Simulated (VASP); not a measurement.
# Vibrational modes of CuO

Tenorite (CuO), monoclinic, space group C2/c (No. 15), a = 4.378 Å, b = 3.829 Å, c = 5.196 Å and β = 90.2°. The arrows show how the atoms move in one of the vibrations at the zone centre; half a period later all arrows turn round. Modes computed with PBE+U in VASP, at the computed lattice constants.

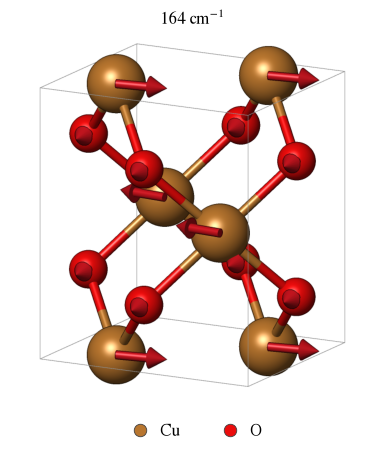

The mode at 164 cm⁻¹: Cu has 94 % of the kinetic energy.

Run time: 9 min on 8 MPI ranks of Intel Xeon 6975P-C (Granite Rapids), shared host (VASP, finite displacements, PBE+U, spin-polarised, CuO, 4 atoms, k-mesh 12×12×6, cutoff 520 eV).
